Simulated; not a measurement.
## Single-point calculation of TaN

System: TaN (P6₃mc, 4 atoms in the cell).
Method: DFT PBE, scalar-relativistic, plane waves, PAW, spin-polarised.

The structure derives from an entry of the Crystallography Open Database. It belongs to a series of runs on one base structure; here: the base's level on the hybrids' mesh. Figures and captions count atoms from 1; the log counts them from 0 in places.

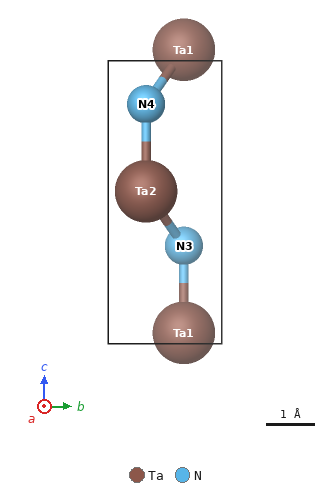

The structure (ball-and-stick view of the cell of the calculation, along the a axis; atoms are numbered from 1 in the order of the input). An atom can appear more than once, as a periodic image. Near neighbours in the periodic cell (some may lie outside the picture): Ta has 4 N at 1.84 to 1.97 Å and 6 Ta at 2.77 Å; N has 4 Ta at 1.84 to 1.97 Å.

**Input file**
```yaml
crystal:
  lattice:
    - [2.7698019189, 0.0, 0.0]
    - [-1.3849009595, 2.3987188252, 0.0]
    - [0.0, 0.0, 5.9900427048]
  atoms:
    - { symbol: Ta, position: [0.3333333333, 0.6666666667, 0.0386147901], spin: 0.05 }
    - { symbol: Ta, position: [0.6666666667, 0.3333333333, 0.538614848], spin: -0.05 }
    - { symbol: "N", position: [0.3333333333, 0.6666666667, 0.3463852242] }
    - { symbol: "N", position: [0.6666666667, 0.3333333333, 0.8463851377] }
basis:
  ecutwfc: 420
  ecutrho_ratio: 4
kpoints:
  mp_grid: { grid: [8, 8, 4] }
hamiltonian:
  xc: pbe
scf:
  occupations: { method: gaussian, width: 0.05 }
  lower_state_search: "off"
output:
  forces: true
  stress: true
  eigenvalues: true
  populations: true
  write_density: true
  write_potential: true
  elf: true
  volumetric_format: npy
magnetization:
  spin_polarized: true
checkpoint:
  read: start.run
  write: ck
  compress: false
  write_wavefunctions: false
  write_every: 100000
```

Launched with:
```bash
dft run input.yaml --threads 4 --pin off --max-ram 8192MiB --backend cpu --events-out ev --progress --plain --runs-dir out
```

**Output**
```
Engine: dft, aarch64-unknown-linux-gnu
Pseudopotentials: kind: paw
Pseudopotential: Ta, paw, valence charge 13, recommended cutoff 420 eV (normal), Ta.paw
Pseudopotential: N, paw, valence charge 5, recommended cutoff 420 eV (normal), N.paw
Functional definition: PBE
  parameter kappa = 0.804
  parameter beta = 0.06672455060314922
  exchange = pbe_x(kappa = kappa, mu = beta*pi^2/3)
  correlation = pbe_c(beta = beta)
Crystal: 4 atoms, lattice volume = 39.798 Å³
Basis set: ecut = 420 eV, 789 PW (Γ), exchange–correlation on 40×40×90 points (8 copies of the dense FFT grid, shifted against one another)
Bands: 23, of which v1, the nominal top of the filled ones, is band 18 counted from 1 (17 counted from 0)
Symmetry: 6 space group operations
Space group: P3m1 (ITA 156), of the structure as read, at distance tolerance 3.4e-5 Å
Magnetic group: BNS 186.206 (UNI 1436), of the structure as read, at distance tolerance 3.4e-5 Å
k-points: 35 of 256 (time reversal used)
Non-local potential: Ta, projectors of the file, l = 0: 3, l = 1: 2, l = 2: 2, l = 3: 1
Non-local potential: N, projectors of the file, l = 0: 2, l = 1: 2, l = 2: 1
PAW form: soft (Blöchl's): semilocal exchange-correlation on the pseudo side does not see the compensation charge
PAW one-centre angular grid: Ta, 590 points (default); XC on 64 Gauss nodes
PAW one-centre angular grid: N, 110 points (default); XC on 64 Gauss nodes
Initial density: read from a saved state, or passed on in memory by an earlier SCF of this step, an earlier step, the calling program or the single point that the run made first
Starting moments: Σ|m| = 0.1 μB on 2 of 4 sites; this step starts from the density that it was given
Initial wavefunctions: pseudopotential atomic-orbital guess
Functional: x = pbe(κ = 0.804, μ = 0.2195149727645171), c = pbe(β = 0.06672455060314922)
iter 1 solved again at ethr=5.47e-8 eV; its pass at ethr=3.10e-3 eV (dr2=1.97e-5 eV) is discarded
SCF iter   1: F=—  HF=-20632.020993 eV  |F-HF|=—  |Δ(HF+E_count)|=         —  Δρ=5.68e-5 (↑5.68e-5 ↓5.67e-5)  dr2=4.18e-6  dr2_m=1.06e-12  M=0.000 μB ∫|m|=0.000 μB  β_m=0.30  ethr=5.47e-8  ⟨swp⟩=3.0  Hψ=11861  notcnv=0
preconditioner: auto → none  [insulator: Δε(μ)=0.137 eV  Ē_g=10.550 eV  σ=0.050 eV  W_gap=0.94  n_scr=10 (ndim 8)  ℏωp=26.3 eV  f_vac=0.000  D(μ)=0.16/eV (n_scr^D=0)  ε∞_Penn≈7.2]
SCF iter   2: F=—  HF=-20632.020992 eV  |F-HF|=—  |Δ(HF+E_count)|=   1.03e-6  Δρ=2.75e-5 (↑2.75e-5 ↓2.75e-5)  dr2=6.11e-7  dr2_m=6.56e-13  M=0.000 μB ∫|m|=0.000 μB  β_m=0.34  ethr=1.16e-8  ⟨swp⟩=2.0  Hψ=2196  notcnv=0
SCF iter   3: F=—  HF=-20632.020992 eV  |F-HF|=—  |Δ(HF+E_count)|=   1.33e-7  Δρ=1.56e-5 (↑1.56e-5 ↓1.56e-5)  dr2=1.61e-7  dr2_m=4.46e-13  M=0.000 μB ∫|m|=0.000 μB  β_m=0.45  ethr=2.78e-10  ⟨swp⟩=10.1  Hψ=10581  notcnv=0
SCF iter   4: F=-20632.020992 eV  HF=-20632.020992 eV  |F-HF|=1.56e-8  |Δ(HF+E_count)|=   3.33e-8  Δρ=3.21e-6 (↑3.20e-6 ↓3.21e-6)  dr2=2.04e-8  dr2_m=1.48e-13  M=0.000 μB ∫|m|=0.000 μB  ethr=2.78e-10  ⟨swp⟩=7.8  Hψ=8929  notcnv=0
WARN: the starting moments were not kept: the SCF closed with an absolute magnetisation of 1.0e-6 μB, where they sum to 0.1 μB in size (2 sites). That is at most 0.1 of that sum. Measured as dr2_m measures the in/out step, that magnetisation stands 1.1e-13 eV from none, at or under the dr2_threshold of 1.0e-7 eV: it is no larger than a step whose dr2_m would equal this threshold. The system may hold no moment; this SCF shows only that its start led to no more than that. This SCF took its magnetisation from a saved state (the deck's checkpoint.read, a session's seed or a resume), or from the single point or search that the run made first, and not from the starting moments. Where the run's atoms have moved since that state, how it is taken is a key of its own (checkpoint.density_extrapolation: follow_atoms, where typed, takes the whole of its magnetisation to them with its atoms, but for some exceptions; the density_extrapolation keyword of a session's seed is the same key). To be rid of a resumed run's state, run its deck in a fresh run directory. To be rid of the state of a single point that the run made first, give starting moments in the input or, where a deck that gives them still makes one, type scf.lower_state_search: off. To try another start, run it without that state.
SCF 1 converged in 4 iterations: F = -20632.020992 eV  dr2 = 2.04e-8
  greatest PAW one-centre occupation: 1.000 electrons in one spin orbital (limit 2), on the Ta atom at site 0 (counted from 0), in its partial waves of l = 0
SCF converged after 4 iterations
Magnetization: 0.0000 μB (18.0000 up, 18.0000 down)
Absolute magnetization: 0.0000 μB (∫|ρ↑−ρ↓|, with the PAW one-centre terms)
Spin contamination: 0.0000 ħ² per cell (⟨S²⟩ above its minimum at these occupations)
Per-site moments (μB) at R_I (Å): [(9.039634484477486e-8, 0.7604676929577067), (-9.321119999577606e-8, 0.760467336160813), (-6.838304901647767e-8, 0.7604676929577067), (7.000112849345476e-8, 0.760467336160813)]
Free energy (F): -20632.020992 eV
Harris-Foulkes:  -20632.020992 eV  (|F-HF|=1.56e-8)
Internal energy: -20632.020797 eV  (E = F + TS)
E sigma→0 (E₀):  -20632.020895 eV
Entropy (-TS):   -0.000195 eV (-0.049 meV/atom)
Fermi energy:    21.844898 eV
--- Per-component energies (eV) ---
  E_band       = -45.109844
  E_kinetic    = 1032.977299
  E_local      = -1264.678652  (includes V_loc(G=0)·N_el)
  E_nonlocal   = 131.495555
  E_hartree    = 451.679046
  E_xc         = -567.686407
  E_vxc        = -574.903516  (∫ρ·V_xc dr)
  E_paw        = -17055.257291  (= ΣΔE_a)
  E_vpaw       = -273.359007  (= ΣTr[D̂ρ^β])
  E_aug_tail   = 0.000465  (compensation charges beyond the density's cutoff)
  E_ewald      = -3360.550812
  E_smearing   = -0.000195  (= −TS)
  E_closure    = -0.000000  (closes the sum)
  Σ components = -20632.020992   (vs F -20632.020992, Δ=0.00e0)
--- Forces (eV/Å), atoms counted from 1 ---
  atom   1  Ta    -0.00000000     0.00000000    -0.01088341
  atom   2  Ta     0.00000000     0.00000000    -0.01102437
  atom   3  N      0.00000000    -0.00000000     0.01102151
  atom   4  N      0.00000000     0.00000000     0.01091578
  max |Σ_I F_I| component: 2.95e-5 eV/Å
--- Stress (GPa, compression-positive) ---
      109.880206       0.000000      -0.000000
        0.000000     109.880206      -0.000000
       -0.000000       0.000000     109.833748
  P = ⅓ Tr σ = 109.8647 GPa (1098.647 kbar)
--- Band table (eV; the first three rows and the last of 70) ---
  k-point 0 ↑: bands = ["-45.9222", "-45.8991", "-13.5686", "-12.8474", "-11.9016", "-11.9016", "-11.8575", "-11.8575", "3.5959", "6.3414", "13.5413", "13.6805", "16.5717", "16.5717", "17.6087", "17.6087", "20.2133", "21.3593", "22.5064", "22.5064", "24.8764", "24.8764", "25.6159"]
  k-point 1 ↑: bands = ["-45.9189", "-45.9025", "-13.4698", "-12.9606", "-11.8951", "-11.8951", "-11.8640", "-11.8640", "3.9700", "5.9073", "13.4543", "13.5864", "16.7003", "16.7003", "17.4278", "17.4278", "20.7866", "21.5116", "22.7367", "22.7367", "24.2055", "24.2055", "26.5191"]
  k-point 2 ↑: bands = ["-45.9108", "-45.9107", "-13.2225", "-13.2224", "-11.8796", "-11.8796", "-11.8795", "-11.8795", "4.9081", "4.9081", "13.4396", "13.4396", "17.0386", "17.0386", "17.0386", "17.0386", "21.5260", "21.5260", "23.3633", "23.3633", "23.3634", "23.3634", "28.0348"]
  k-point 34 ↓: bands = ["-45.7235", "-45.7234", "-13.4189", "-13.4188", "-12.8981", "-12.8980", "-12.7372", "-12.7372", "6.1801", "6.1801", "14.1362", "14.1363", "15.0561", "15.0562", "17.1353", "17.1353", "20.6984", "20.6985", "22.7004", "22.7005", "26.8797", "26.8797", "27.6776"]
--- Löwdin populations: 4 sites ---
  site symbol       q [e]    m [muB]
     0     Ta     12.3556     0.0000
     1     Ta     12.3555    -0.0000
     2      N      5.5651    -0.0000
     3      N      5.5652     0.0000
  spilling = 0.004405 (of n_electrons = 36.000000)
```

**File populations.tsv**
```
# site	symbol	l	j	q_up	q_dn
# orbitals = lowdin
# n_electrons = 36.000000
# spilling = 0.004405
0	Ta	0_5S	-	0.963979	0.963979
0	Ta	0_6S	-	0.277185	0.277185
0	Ta	1_5P	-	2.976373	2.976373
0	Ta	2_5D	-	1.960252	1.960252
1	Ta	0_5S	-	0.963979	0.963979
1	Ta	0_6S	-	0.277183	0.277183
1	Ta	1_5P	-	2.976373	2.976373
1	Ta	2_5D	-	1.960226	1.960226
2	N	0_2S	-	0.713794	0.713794
2	N	1_2P	-	2.068781	2.068781
3	N	0_2S	-	0.713794	0.713794
3	N	1_2P	-	2.068786	2.068786
```

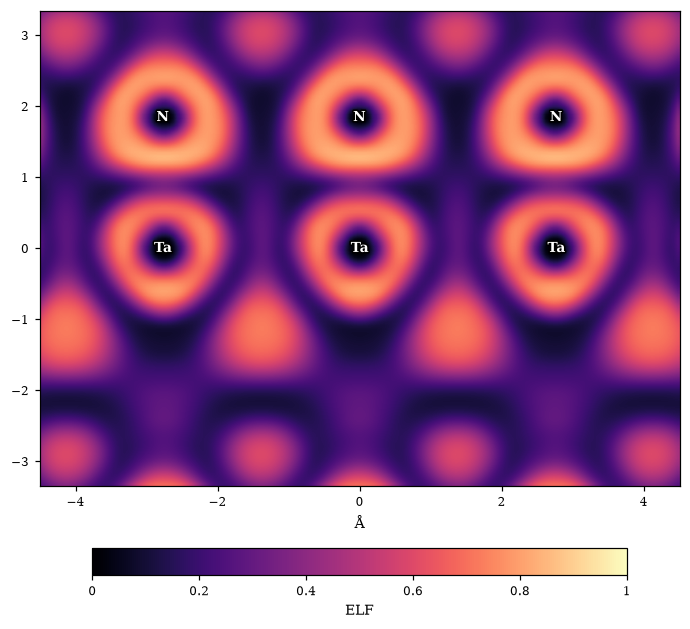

Electron localisation function on the (010) plane of the conventional cell. The section cuts through Ta and N sites. Ta–N (1.84 Å): the ELF peaks at about 0.85 in the valence shell of N, 0.6 Å from its nucleus, and drops to about 0.35 between the two atoms. Ta–Ta (2.77 Å): the ELF is about 0.30 at the midpoint. The strong features right at Ta lie inside the PAW spheres (semicore, d or f shells) and say nothing about bonding. Core electrons are frozen (PAW), so the fields are smoothed inside the atomic spheres.

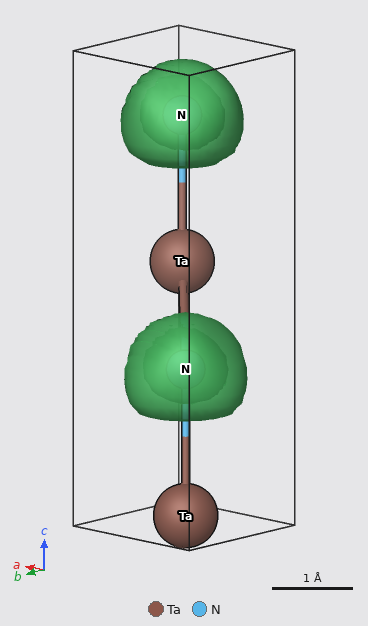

Isosurface of the ELF at 0.75 (green), seen at an oblique angle. Core shells and regions of very low density are left out. Sticks mark near contacts. The outline is the cell set on symmetry axes. Profiles from the grid: Ta–N (1.84 Å): the ELF peaks at about 0.85 in the valence shell of N, 0.6 Å from its nucleus, and drops to about 0.35 between the two atoms. Ta–Ta (2.77 Å): the ELF is about 0.25 at the midpoint.

**Key numbers**

| quantity | value |
| --- | --- |
| outcome | converged |
| space group (tolerance 0.01 Å) | P6₃mc (186) |
| electrons treated | 36 |
| free energy | −20632.0210 eV |
| Fermi energy | 21.845 eV |
| gap on the k-point mesh | 0.14 eV |
| net moment of the cell | 0.00 μB |
| integrated absolute moment | 0.00 μB |
| pressure | 109.86 GPa |
| largest force (length of the vector) | 0.011 eV/Å |
| hardware | 4 threads of Arm Neoverse V1, 24 GiB of memory available, shared host |
| wall time | 3.8 s (CPU time 13 s) |
| peak memory | 0.38 GiB |

**Remarks**

Warnings of the run: some starting moments were not kept; the state was not tested for a lower one. Spin–orbit coupling is left out, which matters for Ta. The cell is under a pressure of 110 GPa at this level, so it is not at its equilibrium volume.
